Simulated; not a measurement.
# Magnetic order in a calculation of EuAs

EuAs (space group P6̄m2, No. 187). Collinear spins, PBEsol+U. Red arrows stand for moments up, blue ones for moments down; the arrows' direction in space is only a way to draw them. Other atoms are drawn small. Thin lines mark a cell that repeats in the calculation.

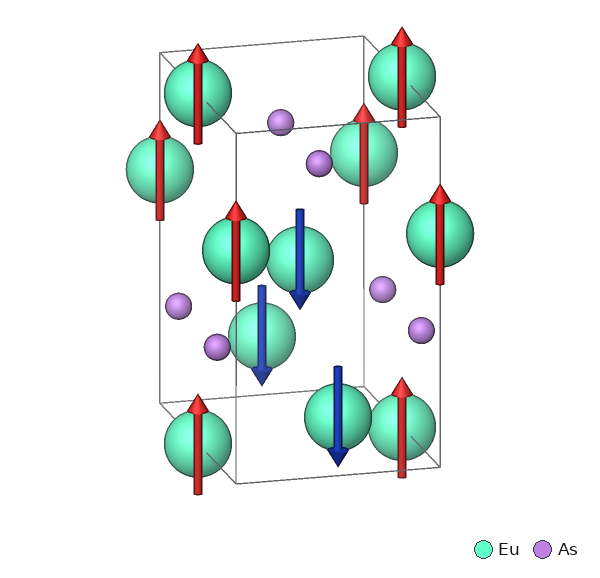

The Eu atoms carry 6.85 μB each, as the program attributes them to the atoms. Counted once each, as many moments point up as down, so the order is antiferromagnetic; the picture shows some atoms more than once. Seen from any one Eu atom, of the 6 Eu at 4.09 Å, 2 are parallel and 4 antiparallel; of the 6 Eu at 4.62 Å, 2 are parallel and 4 antiparallel; all six Eu at 6.17 Å are parallel. One run doesn't tell whether another order has a lower energy.

Run time: 5.4 min on 2 threads of Arm Neoverse V1, shared host (SCF, PBEsol+U, spin-polarised, EuAs, 8 atoms, k-mesh 12×6×8, cutoff 420 eV).
